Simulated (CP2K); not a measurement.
# A workflow on CuCl (cuprous chloride)

Wanted: a geometry optimisation (singlet CuCl, PM6), then energy and gradient (triplet CuCl, PM6), then a structure relaxation (triplet CuCl, PM6), then energy and forces (singlet CuCl, PM6) of ClCu. 

The results are computed with CP2K 2026.2.

4 further runs of the same task are left out: 1 that didn't finish, 3 set aside as unsound or not needed.

**What was measured.**

From NIST-JANAF tables, for the gas at 298.15 K: heat of formation 21.8 kcal/mol.

The runs below are set against these values where they give the same quantity.

## (1) The structure to begin with

The species is CuCl (2 atoms), meant as a singlet with charge 0. As SMILES, `[Cl][Cu]`. Geometry: relaxed at PBE0-D4/def2-TZVP. The run starts from this shape.

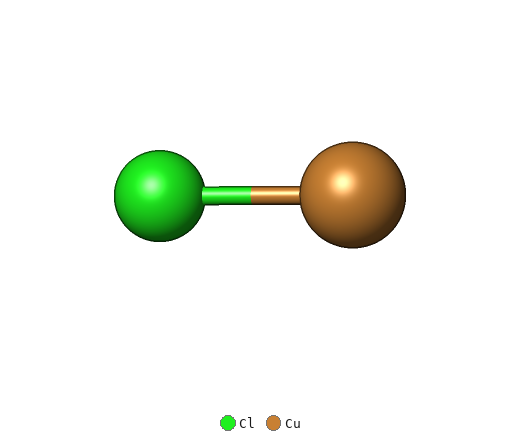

The structure, seen from a chosen angle (chlorine green, copper orange).

## (2) A geometry optimisation at PM6 (run 1)

qs.inp reads:

```
&force_eval
 method QUICKSTEP
 &dft
  charge 0
  multiplicity 1
  ! Quickstep
  &qs
   method PM6
   eps_default 1.0E-10
   &se
    &coulomb
     cutoff [angstrom] 50
     rc_range [angstrom] 0
    &end coulomb
    &exchange
     cutoff [angstrom] 50
     rc_range [angstrom] 0
    &end exchange
   &end se
  &end qs
  ! cluster boundary conditions
  &poisson
   periodic NONE
   poisson_solver ANALYTIC
  &end poisson
  &scf
   scf_guess ATOMIC
   eps_scf 1.0E-07
   max_scf 80
   added_mos 8
   &diagonalization
    algorithm STANDARD
   &end diagonalization
   &mixing
    method DIRECT_P_MIXING
    alpha 0.4
   &end mixing
   &smear ON
    method FERMI_DIRAC
    electronic_temperature [K] 300
   &end smear
  &end scf
  ! extra output
  &print
   &moments
    periodic F
    reference COM
    max_moment 1
   &end moments
   &mulliken OFF
   &end mulliken
   &hirshfeld OFF
   &end hirshfeld
  &end print
 &end dft
 &subsys
  ! vacuum box
  &cell
   abc [angstrom] 11.8 10.6 10.9
   periodic NONE
  &end cell
  &coord
   Cl     0.898300    -0.345200     0.446400
   Cu    -0.868800     0.285000    -0.442400
  &end coord
  &topology
   &center_coordinates
   &end center_coordinates
  &end topology
 &end subsys
&end force_eval
! ionic moves
&motion
 &geo_opt
  optimizer BFGS
  max_iter 100
  max_force 4.5E-04
  rms_force 3.0E-04
 &end geo_opt
 &print
  &trajectory
   &each
    geo_opt 1
   &end each
  &end trajectory
  &forces ON
   &each
    geo_opt 1
   &end each
  &end forces
  &restart OFF
  &end restart
  &restart_history OFF
  &end restart_history
 &end print
&end motion
&global
 project qs
 run_type GEO_OPT
 print_level LOW
&end global
```

Run with:

```sh
$ OMP_NUM_THREADS=1 cp2k.psmp qs.inp > qs.out
```

The log of the run, cut to the lines that bear on the results:

```text
CP2K| version string:                                       CP2K version 2026.2
[...]
 GLOBAL| Method name                                                        CP2K
[...]
 GLOBAL| Run type                                                        GEO_OPT
[...]
                             - Atoms:                                          2
[...]
                             - Spherical basis functions:                     18
[...]
 Number of electrons:                                                         18
[...]
     1 P_Mix/Diag. 0.40E+00    0.0     1.32190398       -32.8062314950 -3.28E+01
[...]
  *** SCF run converged in    14 steps ***
[...]
 ENERGY| Total FORCE_EVAL ( QS ) energy [hartree]            -33.570377585295113
[...]
 OPT| Step number                                                              0
[...]
 OPT| Total energy [hartree]                                      -33.5703775853
[...]
 OPT| Step number                                                              2
[...]
 OPT| Total energy [hartree]                                      -33.5704664953
[...]
 OPT| Step number                                                              3
[...]
 OPT| Total energy [hartree]                                      -33.5704665100
[...]
 ***                    GEOMETRY OPTIMIZATION COMPLETED                      ***
[...]
     5 DIIS/Diag.  0.30E-07    0.0     0.00000002       -33.5704665100 -2.84E-14
  *** SCF run converged in     5 steps ***
  Core-core repulsion energy [eV]:                            451.90405681386301
  Core Hamiltonian energy [eV]:                             -1584.86962367697311
  Two-electron integral energy [eV]:                          438.93343283197021
  Electronic energy [eV]:                                   -1365.40290726098806
  Electronic entropic energy:                                  -0.00000000000000
  Fermi energy:                                                -0.01370072390198
  Total energy [eV]:                                         -913.49885044712505
  Atomic reference energy [eV]:                               914.26125913417070
  Heat of formation [kcal/mol]:                                17.58156338805482
[...]
 SE_DIPOLE| Moment [Debye]          3.53427780      -1.26042774       1.77763913
 SE_DIPOLE| Derivative [a.u.]       0.00000000       0.00000000       0.00000000
 ENERGY| Total FORCE_EVAL ( QS ) energy [hartree]            -33.570466509994390
[...]
```

It took 1.1 s on 1 thread of Intel Xeon 6975P-C (Granite Rapids), shared host; peak memory 0.19 GiB.

The path in brief:

| step | energy from the first frame kept (eV) | largest force (eV/Å) |
| --- | --- | --- |
| 1 | 0.0000 | 0.1027 |
| 2 | -0.0004 | 0.0033 |
| 3 | -0.0004 | 0.0000 |
| 4 | -0.0004 | 0.0000 |

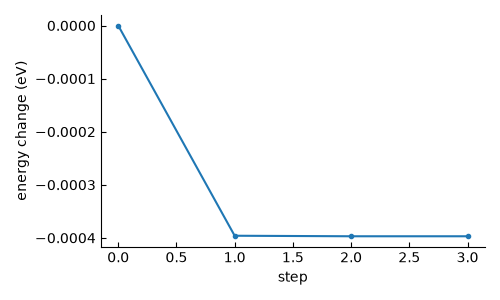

Energy along the run.

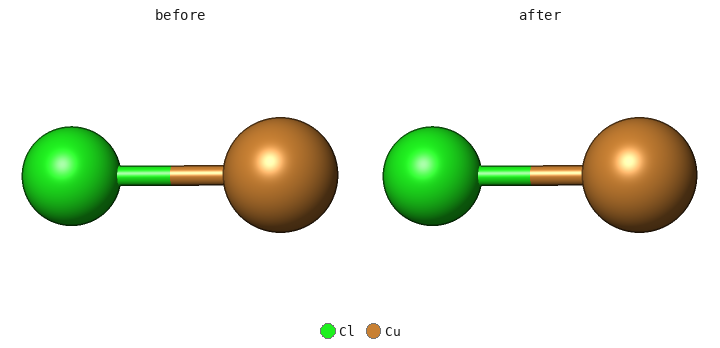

Before and after, at one scale.

After the run. Bond lengths: Cl1–Cu2 2.057 Å.

## (3) The triplet: energy and forces at PM6 (run 2)

job.inp reads:

```
&global
  project job
  run_type ENERGY_FORCE
  print_level MEDIUM
&end global

&force_eval
  method Quickstep
  &dft
    charge 0
    multiplicity 3
    uks T
    &qs
      method PM6
      eps_default 1.0E-10
      &se
        &coulomb
          cutoff [angstrom] 50
          rc_range [angstrom] 0
        &end coulomb
        &exchange
          cutoff [angstrom] 50
          rc_range [angstrom] 0
        &end exchange
      &end se
    &end qs
    # no periodic images
    &poisson
      periodic NONE
      poisson_solver ANALYTIC
    &end poisson
    &scf
      scf_guess ATOMIC
      eps_scf 1.0E-07
      max_scf 80
      added_mos 4
      &diagonalization
        algorithm STANDARD
      &end diagonalization
      &mixing
        method DIRECT_P_MIXING
        alpha 0.4
      &end mixing
      &smear ON
        method FERMI_DIRAC
        electronic_temperature [K] 300
      &end smear
    &end scf
    &print
      &moments
        periodic F
        reference COM
        max_moment 1
      &end moments
      &mo ON
        energies T
        occupation_numbers T
        ndigits 6
        &each
          qs_scf 0
        &end each
        add_last NUMERIC
      &end mo
      &hirshfeld OFF
      &end hirshfeld
    &end print
  &end dft
  &subsys
    # vacuum box
    &cell
      abc [angstrom] 11.8 10.6 10.9
      periodic NONE
    &end cell
    &coord
      Cl     6.775419     4.987800     5.890310
      Cu     5.024581     5.612200     5.009690
    &end coord
    &topology
      &center_coordinates
      &end center_coordinates
    &end topology
  &end subsys
  # extra output
  &print
    &forces ON
    &end forces
  &end print
&end force_eval
```

Run with:

```sh
$ OMP_NUM_THREADS=1 cp2k.psmp -i job.inp > job.out 2>&1
```

The log of the run, cut to the lines that bear on the results:

```text
CP2K| version string:                                       CP2K version 2026.2
[...]
 GLOBAL| Method name                                                        CP2K
[...]
 GLOBAL| Run type                                                   ENERGY_FORCE
[...]
                             - Atoms:                                          2
[...]
                             - Spherical basis functions:                     18
[...]
 Number of electrons:                                                         10
[...]
     1 P_Mix/Diag. 0.40E+00    0.0     0.65476503       -32.8025757384 -3.28E+01
[...]
    12 DIIS/Diag.  0.83E-08    0.0     0.00000003       -33.5704665100 -5.68E-13
  *** SCF run converged in    12 steps ***
  Core-core repulsion energy [eV]:                            451.90396064472782
  Core Hamiltonian energy [eV]:                             -1584.86961751694935
  Two-electron integral energy [eV]:                          438.93361285024832
  Electronic energy [eV]:                                   -1365.40281109182547
  Electronic entropic energy:                                  -0.00000000000000
  Fermi energy:                                                -0.01142268797616
  Total energy [eV]:                                         -913.49885044709731
  Atomic reference energy [eV]:                               914.26125913417070
  Heat of formation [kcal/mol]:                                17.58156338869688
[...]
 SE_DIPOLE| Moment [Debye]          3.53428029      -1.26042764       1.77763900
 SE_DIPOLE| Derivative [a.u.]       0.00000000       0.00000000       0.00000000
 ENERGY| Total FORCE_EVAL ( QS ) energy [hartree]            -33.570466509993366
 FORCES| Atomic forces [hartree/bohr]
 FORCES|   Atom     x               y               z               |f|
 FORCES|      1 -8.25891415E-07  2.94537020E-07 -4.15399087E-07   9.70260319E-07
 FORCES|      2  8.25891415E-07 -2.94537020E-07  4.15399087E-07   9.70260319E-07
 FORCES| Sum     0.00000000E+00  0.00000000E+00  0.00000000E+00
 FORCES| Total atomic force                                       0.00000000E+00
[...]
```

It took 0.97 s on 1 thread of Intel Xeon 6975P-C (Granite Rapids), shared host; peak memory 0.18 GiB.

## (4) The triplet: a geometry optimisation at PM6 (run 3)

qs.inp reads:

```
&GLOBAL
    PROJECT_NAME qs
    RUN_TYPE GEO_OPT
    PRINT_LEVEL LOW
&END GLOBAL

&FORCE_EVAL
    METHOD QUICKSTEP
    &DFT
        MULTIPLICITY 3
        LSD T
        &QS
            METHOD PM6
            EPS_DEFAULT 1.0E-10
            &SE
                &COULOMB
                    CUTOFF [angstrom] 50
                    RC_RANGE [angstrom] 0
                &END COULOMB
                &EXCHANGE
                    CUTOFF [angstrom] 50
                    RC_RANGE [angstrom] 0
                &END EXCHANGE
            &END SE
        &END QS
        &POISSON
            PERIODIC NONE
            POISSON_SOLVER ANALYTIC
        &END POISSON
        &SCF
            SCF_GUESS ATOMIC
            EPS_SCF 1.0E-07
            MAX_SCF 80
            ADDED_MOS 4
            &DIAGONALIZATION
                ALGORITHM STANDARD
            &END DIAGONALIZATION
            &MIXING
                METHOD DIRECT_P_MIXING
                ALPHA 0.4
            &END MIXING
            &SMEAR ON
                METHOD FERMI_DIRAC
                ELECTRONIC_TEMPERATURE [K] 300
            &END SMEAR
        &END SCF
        &PRINT
            &MOMENTS
                PERIODIC F
                REFERENCE COM
                MAX_MOMENT 1
            &END MOMENTS
            &MULLIKEN OFF
            &END MULLIKEN
            &HIRSHFELD OFF
            &END HIRSHFELD
        &END PRINT
    &END DFT
    &SUBSYS
        &CELL
            ABC 11.8 10.6 10.9
            PERIODIC NONE
        &END CELL
        &COORD
            Cl     6.775419     4.987800     5.890310
            Cu     5.024581     5.612200     5.009690
        &END COORD
        &TOPOLOGY
            &CENTER_COORDINATES
            &END CENTER_COORDINATES
        &END TOPOLOGY
    &END SUBSYS
&END FORCE_EVAL

&MOTION
    &GEO_OPT
        OPTIMIZER BFGS
        MAX_ITER 100
        MAX_FORCE 4.5E-04
        RMS_FORCE 3.0E-04
    &END GEO_OPT
    &PRINT
        &TRAJECTORY
            &EACH
                GEO_OPT 1
            &END EACH
        &END TRAJECTORY
        &FORCES ON
            &EACH
                GEO_OPT 1
            &END EACH
        &END FORCES
        &RESTART OFF
        &END RESTART
        &RESTART_HISTORY OFF
        &END RESTART_HISTORY
    &END PRINT
&END MOTION
```

Run with:

```sh
$ OMP_NUM_THREADS=1 cp2k.psmp qs.inp > qs.out
```

The log of the run, cut to the lines that bear on the results:

```text
CP2K| version string:                                       CP2K version 2026.2
[...]
 GLOBAL| Method name                                                        CP2K
[...]
 GLOBAL| Run type                                                        GEO_OPT
[...]
                             - Atoms:                                          2
[...]
                             - Spherical basis functions:                     18
[...]
 Number of electrons:                                                         10
[...]
     1 P_Mix/Diag. 0.40E+00    0.0     0.65476503       -32.8025757384 -3.28E+01
[...]
  *** SCF run converged in    12 steps ***
[...]
 ENERGY| Total FORCE_EVAL ( QS ) energy [hartree]            -33.570466509993366
[...]
 OPT| Step number                                                              0
[...]
 OPT| Total energy [hartree]                                      -33.5704665100
[...]
 OPT| Step number                                                              1
[...]
 OPT| Total energy [hartree]                                      -33.5704665100
[...]
 ***                    GEOMETRY OPTIMIZATION COMPLETED                      ***
[...]
     1 P_Mix/Diag. 0.40E+00    0.0     0.00000006       -33.5704665100 -3.36E+01
  *** SCF run converged in     1 steps ***
  Core-core repulsion energy [eV]:                            451.90429810787981
  Core Hamiltonian energy [eV]:                             -1584.86964699043301
  Two-electron integral energy [eV]:                          438.93299687076251
  Electronic energy [eV]:                                   -1365.40314855505176
  Electronic entropic energy:                                  -0.00000000000000
  Fermi energy:                                                -0.01100885073579
  Total energy [eV]:                                         -913.49885044717189
  Atomic reference energy [eV]:                               914.26125913417070
  Heat of formation [kcal/mol]:                                17.58156338697581
[...]
 SE_DIPOLE| Moment [Debye]          3.53427303      -1.26042505       1.77763534
 SE_DIPOLE| Derivative [a.u.]       0.00000000       0.00000000       0.00000000
 ENERGY| Total FORCE_EVAL ( QS ) energy [hartree]            -33.570466509996109
[...]
```

It took 1.1 s on 1 thread of Intel Xeon 6975P-C (Granite Rapids), shared host; peak memory 0.19 GiB.

## (5) Energy and forces at PM6 (run 4)

gas.inp reads:

```
&FORCE_EVAL
   METHOD QS
   &DFT
      # Quickstep
      &QS
         METHOD PM6
         EPS_DEFAULT 1.0E-10
         &SE
            &COULOMB
               CUTOFF [angstrom] 50
               RC_RANGE [angstrom] 0
            &END COULOMB
            &EXCHANGE
               CUTOFF [angstrom] 50
               RC_RANGE [angstrom] 0
            &END EXCHANGE
         &END SE
      &END QS
      &POISSON
         PERIODIC NONE
         POISSON_SOLVER ANALYTIC
      &END POISSON
      &SCF
         SCF_GUESS ATOMIC
         EPS_SCF 1.0E-07
         MAX_SCF 80
         ADDED_MOS 8
         &DIAGONALIZATION
            ALGORITHM STANDARD
         &END DIAGONALIZATION
         &MIXING
            METHOD DIRECT_P_MIXING
            ALPHA 0.4
         &END MIXING
         &SMEAR ON
            METHOD FERMI_DIRAC
            ELECTRONIC_TEMPERATURE [K] 300
         &END SMEAR
      &END SCF
      &PRINT
         &MOMENTS
            PERIODIC F
            REFERENCE COM
            MAX_MOMENT 1
         &END MOMENTS
         &MO ON
            ENERGIES T
            OCCUPATION_NUMBERS T
            NDIGITS 6
            &EACH
               QS_SCF 0
            &END EACH
            ADD_LAST NUMERIC
         &END MO
         &HIRSHFELD OFF
         &END HIRSHFELD
      &END PRINT
   &END DFT
   &SUBSYS
      # vacuum box
      &CELL
         ABC 11.8 10.6 10.9
         PERIODIC NONE
      &END CELL
      &COORD
         Cl     6.775418     4.987800     5.890310
         Cu     5.024582     5.612200     5.009690
      &END COORD
      &TOPOLOGY
         &CENTER_COORDINATES
         &END CENTER_COORDINATES
      &END TOPOLOGY
   &END SUBSYS
   &PRINT
      &FORCES ON
      &END FORCES
   &END PRINT
&END FORCE_EVAL

&GLOBAL
   PROJECT_NAME gas
   RUN_TYPE ENERGY_FORCE
   PRINT_LEVEL MEDIUM
&END GLOBAL
```

Run with:

```sh
$ OMP_NUM_THREADS=1 cp2k.psmp -i gas.inp -o gas.out
```

The log of the run, cut to the lines that bear on the results:

```text
CP2K| version string:                                       CP2K version 2026.2
[...]
 GLOBAL| Method name                                                        CP2K
[...]
 GLOBAL| Run type                                                   ENERGY_FORCE
[...]
                             - Atoms:                                          2
[...]
                             - Spherical basis functions:                     18
[...]
 Number of electrons:                                                         18
[...]
     1 P_Mix/Diag. 0.40E+00    0.0     1.30952895       -32.8025754056 -3.28E+01
[...]
    14 DIIS/Diag.  0.10E-07    0.0     9.9669E-09       -33.5704665100 -2.39E-12
  *** SCF run converged in    14 steps ***
  Core-core repulsion energy [eV]:                            451.90422648450505
  Core Hamiltonian energy [eV]:                             -1584.86964546343324
  Two-electron integral energy [eV]:                          438.93313706353257
  Electronic energy [eV]:                                   -1365.40307693166687
  Electronic entropic energy:                                  -0.00000000000000
  Fermi energy:                                                -0.01370058568197
  Total energy [eV]:                                         -913.49885044716189
  Atomic reference energy [eV]:                               914.26125913417070
  Heat of formation [kcal/mol]:                                17.58156338720767
[...]
 SE_DIPOLE| Moment [Debye]          3.53427320      -1.26042655       1.77763746
 SE_DIPOLE| Derivative [a.u.]       0.00000000       0.00000000       0.00000000
 ENERGY| Total FORCE_EVAL ( QS ) energy [hartree]            -33.570466509995754
 FORCES| Atomic forces [hartree/bohr]
 FORCES|   Atom     x               y               z               |f|
 FORCES|      1 -4.39416775E-07  1.56709042E-07 -2.21013962E-07   5.16228629E-07
 FORCES|      2  4.39416775E-07 -1.56709042E-07  2.21013962E-07   5.16228629E-07
 FORCES| Sum     0.00000000E+00  0.00000000E+00  0.00000000E+00
 FORCES| Total atomic force                                       0.00000000E+00
[...]
```

Run time: 0.87 s. Hardware: 1 thread of Intel Xeon 6975P-C (Granite Rapids), shared host; peak memory 0.19 GiB.

## (6) What came out

| quantity | value |
| --- | --- |
| run 1, PM6: total energy at the end | -33.57047 Eh |
| run 1, PM6: dipole moment | 4.15 D |
| run 1, PM6: bond length | 2.057 Å |
| run 1, PM6: heat of formation | 17.6 kcal/mol |
| run 4, PM6: HOMO energy | -10.11 eV |
| run 4, PM6: LUMO energy | 0.52 eV |
| run 4, PM6: HOMO–LUMO gap | 10.64 eV |
| run 4, PM6: largest force on an atom | 0.000 eV/Å |
| triplet, run 2 | no result (the spin typed was ignored) |
| triplet, run 3 | no result (the spin typed was ignored) |

**Reading.** The optimisation (run 1, PM6) took 3 steps. The measured heat of formation at 298 K is 21.8 kcal/mol (NIST-JANAF tables); the method is off by -4.2 kcal/mol. 2 of the 4 runs ended normally but are set aside, since settings or state are in doubt.
